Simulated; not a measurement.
**Single-point calculation of Li2CuO2**

- system: Li2CuO2 (5 atoms in the cell)
- method: DFT PBE+U, scalar-relativistic, plane waves, PAW, Ueff = 4 eV on Cu d, spin-polarised

The structure derives from an entry of the Crystallography Open Database. Figures and captions count atoms from 1; the log counts them from 0 in places.

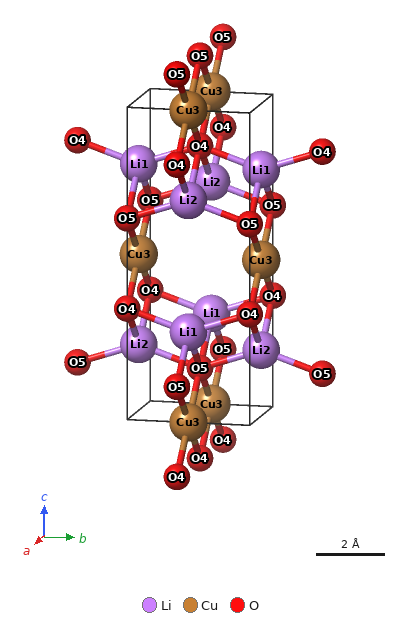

Figure 1. The input geometry (ball-and-stick view of the cell 2 times as large as that of the calculation, set on its symmetry axes, seen slightly off an axis; bonded neighbours outside the cell are drawn too; atoms are numbered from 1 in the order of the input). Near neighbours in the crystal (not all of them lie inside the picture): Li has 4 O at 1.96 to 1.99 Å; Cu has 4 O at 1.98 Å; O has 2 Cu at 1.98 Å and 4 Li at 1.96 to 1.99 Å.

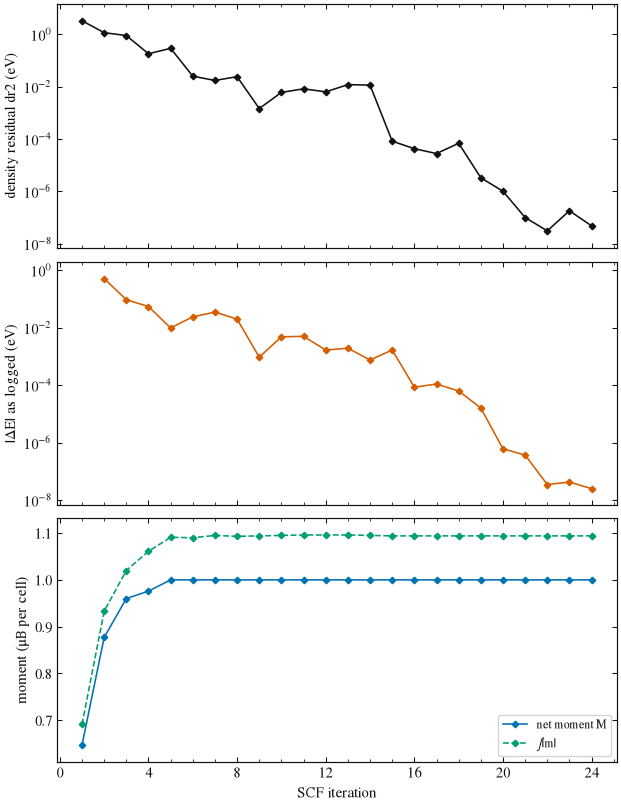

Figure 2. Convergence of the self-consistent field: density residual dr2, size of the energy change and magnetic moment against the SCF iteration. The residual falls unevenly and jumps up by a factor of two or more 3 times on the way down. The net moment goes from 0.6 to 1.0 μB per cell.

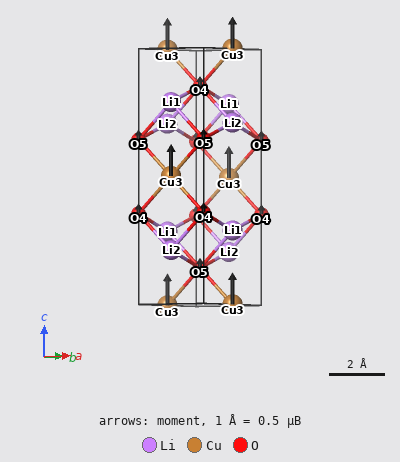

Figure 3. Magnetic moments of the sites as black arrows (ball-and-stick view of the cell 2 times as large as that of the calculation, set on its symmetry axes, seen at an oblique angle; atoms are numbered from 1 in the order of the input); small moments hardly show. The run is collinear, so the axis drawn is arbitrary. Site moments: Cu3 (0.59 μB); O4, O5 (0.19 μB). They are counted near the atoms and needn't add up to the moment of the cell.

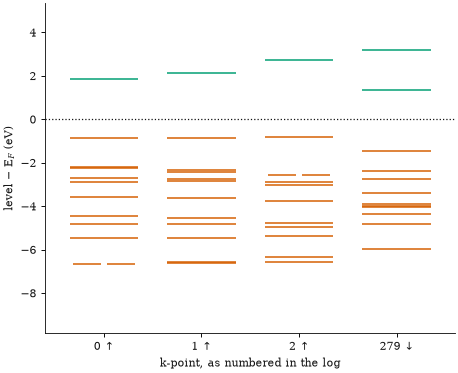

Figure 4. Kohn–Sham levels near the Fermi level (dotted) at the few k-points that the log prints; levels within 0.02 eV of each other stand side by side. Among these points the highest filled and lowest empty levels are 2.15 eV apart; the gap on the full mesh, 0.66 eV, has an edge at a point that isn't printed.

The input that produced these results follows, with the program's output.

The input
```yaml
crystal:
  lattice:
    - [-1.451928303, 1.8532468751, 4.6858740505]
    - [1.451928303, -1.8532468751, 4.6858740505]
    - [1.451928303, 1.8532468751, -4.6858740505]
  atoms:
    - { symbol: Li, position: [0.789160518, 0.289160518, 0.5] }
    - { symbol: Li, position: [0.210839482, 0.710839482, 0.5] }
    - { symbol: Cu, position: [0.5, 0.0, 0.5], spin: 0.65 }
    - { symbol: O, position: [0.3556102556, 0.3556102556, 0.0], spin: 0.21 }
    - { symbol: O, position: [0.6443897444, 0.6443897444, 0.0], spin: 0.21 }
basis:
  ecutwfc: 420
kpoints:
  mp_grid: { grid: [12, 12, 12] }
hamiltonian:
  xc: pbe
  hubbard: { sites: [{ species: Cu, l: d, u_eff: 4.0 }] }
scf:
  occupations: { method: gaussian, width: 0.05 }
output:
  forces: true
  stress: true
  eigenvalues: true
  populations: true
magnetization:
  spin_polarized: true
```

The program's output
```
basis.fft_grid_basis auto: the FFT boxes are laid along the combinations [[1, 0, 1], [0, 1, 1], [0, 0, 1]] of the cell's own vectors, 3.706, 2.904 and 5.244 Å long. The dense box has 25×20×36 points. Along the cell's own vectors, as sized, it would have 36×36×36, 2.59 times as many. Of the 8 symmetry operations that the crystal satisfies within crystal.symmetry.tolerance (time reversal apart; of a slab, those that keep its plane) the dense box along the cell's own vectors carries 8, and the one as laid loses 6 of those. basis.fft_grid_basis: typed keeps the cell's own vectors: state it where this run's energies or levels are differenced outside the engine with another run's, or held beside a run that keeps those vectors.
Li: projections on atomic orbitals take those of the free atom 1s2 2s1, of charge +0.00 (hamiltonian.pseudopotentials.projection_atoms); the dataset's partial waves leave at most 8.9e-11 of an orbital's norm unspanned inside its sphere
Cu: projections on atomic orbitals take those of the free atom [Ne] 3s2 3p6 3d10 4s1, of charge +0.00 (hamiltonian.pseudopotentials.projection_atoms); the dataset's partial waves leave at most 2.0e-6 of an orbital's norm unspanned inside its sphere
O: projections on atomic orbitals take those of the free atom [He] 2s2 2p4, of charge +0.00 (hamiltonian.pseudopotentials.projection_atoms); the dataset's partial waves leave at most 1.9e-8 of an orbital's norm unspanned inside its sphere
Engine: dft, aarch64-unknown-linux-gnu
Pseudopotentials: kind: paw
Pseudopotential: Li, paw, valence charge 3, recommended cutoff 420 eV (normal), Li.paw
Pseudopotential: Cu, paw, valence charge 19, recommended cutoff 420 eV (normal), Cu.paw
Pseudopotential: O, paw, valence charge 6, recommended cutoff 420 eV (normal), O.paw
Functional definition: PBE
  parameter kappa = 0.804
  parameter beta = 0.06672455060314922
  exchange = pbe_x(kappa = kappa, mu = beta*pi^2/3)
  correlation = pbe_c(beta = beta)
Crystal: 5 atoms, lattice volume = 50.435 Å³
Basis set: ecut = 420 eV, 985 PW (Γ), FFT grids on a1+a3, a2+a3, a3, exchange–correlation on 50×40×72 points (8 copies of the dense FFT grid, shifted against one another)
Bands: 25, of which v1, the nominal top of the filled ones, is band 19 counted from 1 (18 counted from 0)
Symmetry: 8 space group operations
Space group: Immm (ITA 71), of the structure as read, at distance tolerance 3.7e-5 Å
Magnetic group: BNS 71.533 (UNI 631), of the structure as read, at distance tolerance 3.7e-5 Å
k-points: 280 of 1728
Non-local potential: Li, projectors of the file, l = 0: 3, l = 1: 2, l = 2: 1
Non-local potential: Cu, projectors of the file, l = 0: 3, l = 1: 2, l = 2: 3, l = 3: 1
Non-local potential: O, projectors of the file, l = 0: 2, l = 1: 2, l = 2: 1
PAW form: soft (Blöchl's): semilocal exchange-correlation on the pseudo side does not see the compensation charge
PAW one-centre angular grid: Li, 110 points (default); XC on 64 Gauss nodes
PAW one-centre angular grid: Cu, 590 points (default); XC on 64 Gauss nodes
PAW one-centre angular grid: O, 110 points (default); XC on 64 Gauss nodes
Initial density: superposition of atomic densities (chi_scale 0.1, normalization cell, long waves kept (reshape's long-wave potential 0.11 eV rms))
Starting moments: Σ|m| = 1.07 μB on 3 of 5 sites
Initial wavefunctions: pseudopotential atomic-orbital guess
Functional: x = pbe(κ = 0.804, μ = 0.2195149727645171), c = pbe(β = 0.06672455060314922)
SCF iter   1: F=—  HF=-8171.045265 eV  |F-HF|=—  |Δ(HF+E_count)|=         —  Δρ=7.78e-2 (↑3.16e-2 ↓7.78e-2)  dr2=3.29e0  dr2_m=3.42e-1  M=0.647 μB ∫|m|=0.691 μB  β_m=0.30  ethr=3.10e-3  ⟨swp⟩=5.5  Hψ=54213  notcnv=0
preconditioner: auto → Kerker (q_TF=auto, 2.591 Å⁻¹)  [metal: Δε(μ)=0.001 eV  Ē_g=14.180 eV  σ=0.050 eV  W_gap=0.01  n_scr=10 (ndim 8)  ℏωp=26.1 eV  f_vac=0.000  D(μ)=2.70/eV (n_scr^D=32)]
spin=Collinear: Kerker preconditioning applied to the charge; magnetization (m = ρ↑ − ρ↓) channel mixes plain (no charge-response kernel on spin).
SCF iter   2: F=—  HF=-8170.540074 eV  |F-HF|=—  |Δ(HF+E_count)|=   5.05e-1  Δρ=2.65e-2 (↑1.65e-2 ↓2.65e-2)  dr2=1.15e0  dr2_m=5.56e-2  M=0.877 μB ∫|m|=0.933 μB  β_m=0.30  ethr=3.10e-3  ⟨swp⟩=2.0  Hψ=27287  notcnv=0  defer=923
SCF iter   3: F=—  HF=-8170.633011 eV  |F-HF|=—  |Δ(HF+E_count)|=   9.29e-2  Δρ=2.25e-2 (↑1.48e-2 ↓2.25e-2)  dr2=8.93e-1  dr2_m=5.35e-2  M=0.960 μB ∫|m|=1.020 μB  β_m=1.00  ethr=3.10e-3  ⟨swp⟩=2.0  Hψ=18877  notcnv=0  defer=914
SCF iter   4: F=—  HF=-8170.686586 eV  |F-HF|=—  |Δ(HF+E_count)|=   5.36e-2  Δρ=1.34e-2 (↑1.10e-2 ↓1.34e-2)  dr2=1.80e-1  dr2_m=2.11e-3  M=0.976 μB ∫|m|=1.061 μB  β_m=0.30  ethr=2.41e-3  ⟨swp⟩=2.6  Hψ=27417  notcnv=0  defer=964
SCF iter   5: F=—  HF=-8170.696265 eV  |F-HF|=—  |Δ(HF+E_count)|=   9.68e-3  Δρ=1.76e-2 (↑6.12e-3 ↓1.76e-2)  dr2=2.90e-1  dr2_m=2.07e-2  M=1.000 μB ∫|m|=1.091 μB  β_m=0.30  ethr=4.86e-4  ⟨swp⟩=2.4  Hψ=30088  notcnv=0  defer=1038
SCF iter   6: F=—  HF=-8170.672778 eV  |F-HF|=—  |Δ(HF+E_count)|=   2.35e-2  Δρ=5.69e-3 (↑5.69e-3 ↓3.34e-3)  dr2=2.50e-2  dr2_m=3.79e-3  M=1.000 μB ∫|m|=1.090 μB  β_m=1.00  ethr=4.86e-4  ⟨swp⟩=2.3  Hψ=20924  notcnv=0  defer=1044
SCF iter   7: F=—  HF=-8170.707119 eV  |F-HF|=—  |Δ(HF+E_count)|=   3.43e-2  Δρ=3.68e-3 (↑2.28e-3 ↓3.68e-3)  dr2=1.72e-2  dr2_m=6.66e-4  M=1.000 μB ∫|m|=1.095 μB  β_m=0.30  ethr=6.75e-5  ⟨swp⟩=2.0  Hψ=25565  notcnv=0  defer=1044
SCF iter   8: F=—  HF=-8170.726763 eV  |F-HF|=—  |Δ(HF+E_count)|=   1.96e-2  Δρ=5.08e-3 (↑2.56e-3 ↓5.08e-3)  dr2=2.39e-2  dr2_m=9.38e-4  M=1.000 μB ∫|m|=1.093 μB  β_m=0.30  ethr=4.65e-5  ⟨swp⟩=2.0  Hψ=25464  notcnv=0  defer=1044
SCF iter   9: F=—  HF=-8170.725837 eV  |F-HF|=—  |Δ(HF+E_count)|=   9.27e-4  Δρ=1.11e-3 (↑1.11e-3 ↓8.74e-4)  dr2=1.45e-3  dr2_m=8.37e-5  M=1.000 μB ∫|m|=1.094 μB  β_m=0.30  ethr=4.65e-5  ⟨swp⟩=1.2  Hψ=18224  notcnv=0  defer=1045
SCF iter  10: F=—  HF=-8170.730582 eV  |F-HF|=—  |Δ(HF+E_count)|=   4.75e-3  Δρ=3.81e-3 (↑8.71e-4 ↓3.81e-3)  dr2=5.99e-3  dr2_m=1.14e-3  M=1.000 μB ∫|m|=1.095 μB  β_m=0.30  ethr=3.91e-6  ⟨swp⟩=2.0  Hψ=22741  notcnv=0  defer=1045
SCF iter  11: F=—  HF=-8170.735513 eV  |F-HF|=—  |Δ(HF+E_count)|=   4.93e-3  Δρ=4.14e-3 (↑7.52e-4 ↓4.14e-3)  dr2=8.23e-3  dr2_m=1.44e-3  M=1.000 μB ∫|m|=1.096 μB  β_m=0.30  ethr=3.91e-6  ⟨swp⟩=2.0  Hψ=19208  notcnv=0  defer=1045
SCF iter  12: F=—  HF=-8170.737153 eV  |F-HF|=—  |Δ(HF+E_count)|=   1.64e-3  Δρ=3.56e-3 (↑5.41e-4 ↓3.56e-3)  dr2=6.29e-3  dr2_m=1.10e-3  M=1.000 μB ∫|m|=1.096 μB  β_m=0.30  ethr=3.91e-6  ⟨swp⟩=1.1  Hψ=13217  notcnv=0  defer=1045
SCF iter  13: F=—  HF=-8170.739062 eV  |F-HF|=—  |Δ(HF+E_count)|=   1.91e-3  Δρ=4.40e-3 (↑1.05e-3 ↓4.40e-3)  dr2=1.19e-2  dr2_m=1.32e-3  M=1.000 μB ∫|m|=1.096 μB  β_m=0.30  ethr=3.91e-6  ⟨swp⟩=1.5  Hψ=13241  notcnv=0  defer=1045
SCF iter  14: F=—  HF=-8170.739802 eV  |F-HF|=—  |Δ(HF+E_count)|=   7.41e-4  Δρ=4.10e-3 (↑1.26e-3 ↓4.10e-3)  dr2=1.14e-2  dr2_m=9.46e-4  M=1.000 μB ∫|m|=1.095 μB  β_m=0.30  ethr=3.91e-6  ⟨swp⟩=1.0  Hψ=12951  notcnv=0  defer=1045
SCF iter  15: F=—  HF=-8170.738153 eV  |F-HF|=—  |Δ(HF+E_count)|=   1.65e-3  Δρ=3.93e-4 (↑3.93e-4 ↓1.94e-4)  dr2=8.21e-5  dr2_m=2.19e-5  M=1.000 μB ∫|m|=1.094 μB  β_m=0.30  ethr=3.91e-6  ⟨swp⟩=2.1  Hψ=20739  notcnv=0  defer=1045
Mixer restart at iter 15: flushing history
spin-set hold released at iteration 15 (site moments' squared step at or under half its running peak, from the soft ceiling on): the magnetisation degrees of freedom join the quasi-Newton model from the next iteration; the mixer history was flushed
SCF iter  16: F=—  HF=-8170.738237 eV  |F-HF|=—  |Δ(HF+E_count)|=   8.43e-5  Δρ=3.56e-4 (↑2.51e-4 ↓3.56e-4)  dr2=4.24e-5  dr2_m=3.38e-5  M=1.000 μB ∫|m|=1.094 μB  β_m=0.65  ethr=2.22e-7  ⟨swp⟩=1.3  Hψ=17547  notcnv=0  defer=1046
SCF iter  17: F=—  HF=-8170.738345 eV  |F-HF|=—  |Δ(HF+E_count)|=   1.08e-4  Δρ=2.91e-4 (↑1.87e-4 ↓2.91e-4)  dr2=2.76e-5  dr2_m=2.14e-5  M=1.000 μB ∫|m|=1.094 μB  β_m=0.82  ethr=1.15e-7  ⟨swp⟩=2.0  Hψ=19473  notcnv=0  defer=1046
SCF iter  18: F=—  HF=-8170.738407 eV  |F-HF|=—  |Δ(HF+E_count)|=   6.20e-5  Δρ=2.84e-4 (↑1.39e-4 ↓2.84e-4)  dr2=6.83e-5  dr2_m=3.74e-6  M=1.000 μB ∫|m|=1.094 μB  β_m=0.73  ethr=7.47e-8  ⟨swp⟩=2.0  Hψ=22988  notcnv=0  defer=1046
SCF iter  19: F=—  HF=-8170.738391 eV  |F-HF|=—  |Δ(HF+E_count)|=   1.58e-5  Δρ=3.10e-5 (↑2.59e-5 ↓3.10e-5)  dr2=3.28e-6  dr2_m=2.30e-8  M=1.000 μB ∫|m|=1.094 μB  β_m=0.79  ethr=7.47e-8  ⟨swp⟩=2.0  Hψ=22754  notcnv=0  defer=1046
SCF iter  20: F=—  HF=-8170.738392 eV  |F-HF|=—  |Δ(HF+E_count)|=   6.05e-7  Δρ=3.59e-5 (↑1.59e-5 ↓3.59e-5)  dr2=1.00e-6  dr2_m=8.69e-8  M=1.000 μB ∫|m|=1.094 μB  β_m=0.89  ethr=8.86e-9  ⟨swp⟩=2.6  Hψ=18644  notcnv=0  defer=1046
iter 21 met the thresholds in force, and the SCF goes on: an eigenvalue changes by 0.21 meV, over its tolerance of 0.07 meV (output.eigenvalues, Limitations)
SCF iter  21: F=-8170.738392 eV  HF=-8170.738392 eV  |F-HF|=4.06e-9  |Δ(HF+E_count)|=   3.66e-7  Δρ=6.57e-6 (↑4.86e-6 ↓6.57e-6)  dr2=9.91e-8  dr2_m=2.11e-9  M=1.000 μB ∫|m|=1.094 μB  β_m=0.87  ethr=2.70e-10  ⟨swp⟩=8.1  Hψ=59387  notcnv=0
iter 22 met the thresholds in force, and the SCF goes on: an eigenvalue changes by 0.80 meV, over its tolerance of 0.50 meV (output.eigenvalues, Limitations)
SCF iter  22: F=-8170.738392 eV  HF=-8170.738392 eV  |F-HF|=3.87e-9  |Δ(HF+E_count)|=   3.46e-8  Δρ=5.39e-6 (↑2.20e-6 ↓5.39e-6)  dr2=3.07e-8  dr2_m=1.76e-9  M=1.000 μB ∫|m|=1.094 μB  β_m=1.00  ethr=2.68e-10  ⟨swp⟩=2.0  Hψ=40041  notcnv=0
Mixer restart at iter 22: flushing history
SCF iter  23: F=-8170.738392 eV  HF=-8170.738392 eV  |F-HF|=1.86e-7  |Δ(HF+E_count)|=   4.20e-8  Δρ=1.46e-5 (↑6.05e-6 ↓1.46e-5)  dr2=1.80e-7  dr2_m=9.08e-9  M=1.000 μB ∫|m|=1.094 μB  β_m=1.00  ethr=8.30e-11  ⟨swp⟩=2.0  Hψ=22677  notcnv=0  κ⁻¹=1.0e0(r=1)
SCF iter  24: F=-8170.738392 eV  HF=-8170.738392 eV  |F-HF|=5.43e-8  |Δ(HF+E_count)|=   2.48e-8  Δρ=8.15e-6 (↑3.52e-6 ↓8.15e-6)  dr2=4.75e-8  dr2_m=2.75e-9  M=1.000 μB ∫|m|=1.094 μB  ethr=8.30e-11  ⟨swp⟩=2.8  Hψ=48192  notcnv=0
SCF 1 converged in 24 iterations: F = -8170.738392 eV  dr2 = 4.75e-8
  greatest PAW one-centre occupation: 1.000 electrons in one spin orbital (limit 2), on the Cu atom at site 2 (counted from 0), in its partial waves of l = 0
SCF converged after 24 iterations
an eigenvalue changed by more than its tolerance at an iteration that met the thresholds in force, so the SCF went on 2 times, its first undamped step at iteration 22: the last check found none over its tolerance
Magnetization: 1.0000 μB (19.0000 up, 18.0000 down)
Absolute magnetization: 1.0816 μB (∫|ρ↑−ρ↓|, with the PAW one-centre terms)
Spin contamination: 0.0016 ħ² per cell (⟨S²⟩ above its minimum at these occupations)
Per-site moments (μB) at R_I (Å): [(0.004745816125403108, 0.8064709207077927), (0.00474581612540317, 0.8064709207077927), (0.5890792261697583, 0.8187063633848402), (0.18709113188044688, 0.8064709207077927), (0.18709113188044693, 0.8064709207077927)]
Free energy (F): -8170.738392 eV
Harris-Foulkes:  -8170.738392 eV  (|F-HF|=5.43e-8)
Internal energy: -8170.738392 eV  (E = F + TS)
E sigma→0 (E₀):  -8170.738392 eV
Fermi energy:    6.688677 eV
--- Per-component energies (eV) ---
  E_band       = -727.484891
  E_kinetic    = 692.941591
  E_local      = -6668.298786  (includes V_loc(G=0)·N_el)
  E_nonlocal   = 419.021158
  E_hartree    = 2860.663934
  E_xc         = -258.987753
  E_vxc        = -331.979028  (∫ρ·V_xc dr)
  E_hubbard    = 0.631073  (on-site DFT+U / exact-exchange correction)
  E_vhub       = -17.514272  (the Hubbard potential's part of the band-sum identity)
  E_paw        = -2018.405456  (= ΣΔE_a)
  E_vpaw       = -543.004339  (= ΣTr[D̂ρ^β])
  E_aug_tail   = 0.005206  (compensation charges beyond the density's cutoff)
  E_ewald      = -3198.309359
  E_smearing   = -0.000000  (= −TS)
  E_closure    = -0.000000  (closes the sum)
  Σ components = -8170.738392   (vs F -8170.738392, Δ=0.00e0)
--- Forces (eV/Å), atoms counted from 1 ---
  atom   1  Li     0.00000000     0.00000000     0.00006418
  atom   2  Li     0.00000000     0.00000000    -0.00006418
  atom   3  Cu     0.00000000     0.00000000    -0.00000000
  atom   4  O      0.00000000     0.00000000     0.00094522
  atom   5  O      0.00000000     0.00000000    -0.00094522
  max |Σ_I F_I| component: 2.17e-19 eV/Å
--- Stress (GPa, compression-positive) ---
        0.009445       0.000000       0.000000
        0.000000       0.034654       0.000000
        0.000000       0.000000      -0.003254
  P = ⅓ Tr σ = 0.0136 GPa (0.136 kbar)
--- Band table (eV; the first three rows and the last of 560) ---
  k-point 0 ↑: bands = ["-106.3392", "-63.9864", "-63.9735", "-63.1124", "-37.6567", "-37.5255", "-11.6856", "-10.7980", "0.0206", "0.0223", "1.2061", "1.8686", "2.2338", "3.1044", "3.7917", "3.9782", "4.4605", "4.5072", "5.8342", "8.5505", "12.2753", "16.1956", "16.6430", "18.0433", "18.4903"]
  k-point 1 ↑: bands = ["-106.3391", "-63.9863", "-63.9744", "-63.1123", "-37.6513", "-37.5289", "-11.6420", "-10.8065", "0.0494", "0.1068", "1.2370", "1.8578", "2.1318", "3.0479", "3.8405", "3.9229", "4.2751", "4.3685", "5.8443", "8.8366", "12.5872", "15.3764", "17.4924", "17.9356", "18.4410"]
  k-point 2 ↑: bands = ["-106.3389", "-63.9861", "-63.9766", "-63.1122", "-37.6364", "-37.5381", "-11.5196", "-10.8296", "0.1341", "0.3448", "1.3299", "1.7343", "1.8917", "2.9268", "3.6638", "3.7860", "4.1290", "4.1406", "5.8686", "9.4126", "13.3796", "14.7475", "17.4743", "17.5900", "18.1591"]
  k-point 279 ↓: bands = ["-105.5445", "-62.9768", "-62.9628", "-62.8250", "-37.6485", "-37.5195", "-11.1260", "-10.7719", "0.7122", "1.8812", "2.3447", "2.6536", "2.6808", "2.7675", "3.2902", "3.9402", "4.3125", "5.2370", "8.0177", "9.8952", "12.3369", "16.0890", "17.2242", "18.0547", "18.6607"]
Occupation matrices written to [file]
--- Löwdin populations: 5 sites ---
  site symbol       q [e]    m [muB]
     0     Li      2.2859    -0.0007
     1     Li      2.2859    -0.0007
     2     Cu     17.9701     0.5169
     3      O      7.0992     0.2390
     4      O      7.0992     0.2390
  spilling = 0.007024 (of n_electrons = 37.000000)
```

File populations.tsv
```
# site	symbol	l	j	q_up	q_dn
# orbitals = lowdin
# n_electrons = 37.000000
# spilling = 0.007024
# projection_atom_Li: 1s2 2s1
# projection_atom_Cu: [Ne] 3s2 3p6 3d10 4s1
# projection_atom_O: [He] 2s2 2p4
0	Li	0_1S	-	0.971561	0.970998
0	Li	0_2S	-	0.171024	0.172268
1	Li	0_1S	-	0.971561	0.970998
1	Li	0_2S	-	0.171024	0.172268
2	Cu	0_3S	-	0.997244	0.997270
2	Cu	0_4S	-	0.281277	0.299042
2	Cu	1_3P	-	2.998963	2.998990
2	Cu	2_3D	-	4.965992	4.431297
3	O	0_2S	-	0.916563	0.901879
3	O	1_2P	-	2.752543	2.528178
4	O	0_2S	-	0.916563	0.901879
4	O	1_2P	-	2.752543	2.528178
```

Results in brief

| quantity | value |
| --- | --- |
| outcome | converged |
| space group (tolerance 0.01 Å) | Immm (71) |
| electrons treated | 37 |
| free energy | −8170.7384 eV |
| Fermi energy | 6.689 eV |
| gap on the k-point mesh | 0.66 eV |
| net moment of the cell | 1.00 μB |
| integrated absolute moment | 1.08 μB |
| pressure | 0.01 GPa |
| largest force (length of the vector) | 0.001 eV/Å |
| hardware | 1 thread of an Arm (aarch64) CPU, shared host |
| wall time | 1.8 min |
| peak memory | 0.92 GiB |

The electronic state found may not be the lowest one.
